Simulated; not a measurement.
# How the atoms sit in ZnSnAs₂

ZnSnAs₂, tetragonal, space group I4̄2d (No. 122), a = 6.005 Å and c = 12.051 Å. The picture shows the structure after relaxing cell and atoms with RPBE.

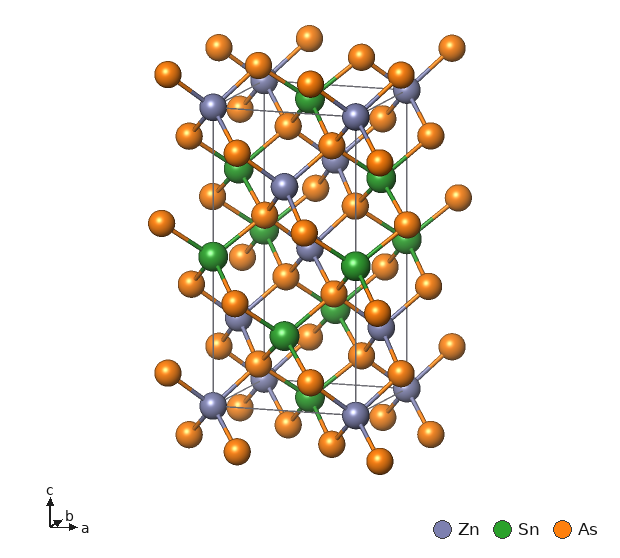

Thin lines mark the conventional cell. Atoms beyond the cell are drawn where they complete the neighbours of those inside.

Each Zn has four As neighbours, 2.53 Å away, at the corners of a tetrahedron. Each Sn has four As neighbours, 2.68 Å away, at the corners of a tetrahedron. The ZnAs₄ tetrahedra share corners with one another. The SnAs₄ tetrahedra share corners with one another. Each As is bound to two Sn and two Zn. Taken together, the bonds run through the whole crystal in three dimensions.

With 4 formula units in a cell of 434.6 Å³ the density is 5.10 g/cm³.

Run time: 78 s on 4 threads of Intel Xeon Platinum 8559C (Emerald Rapids), shared host (cell relaxation, RPBE, ZnSnAs2, 8 atoms, k-mesh 8×8×8, cutoff 420 eV).
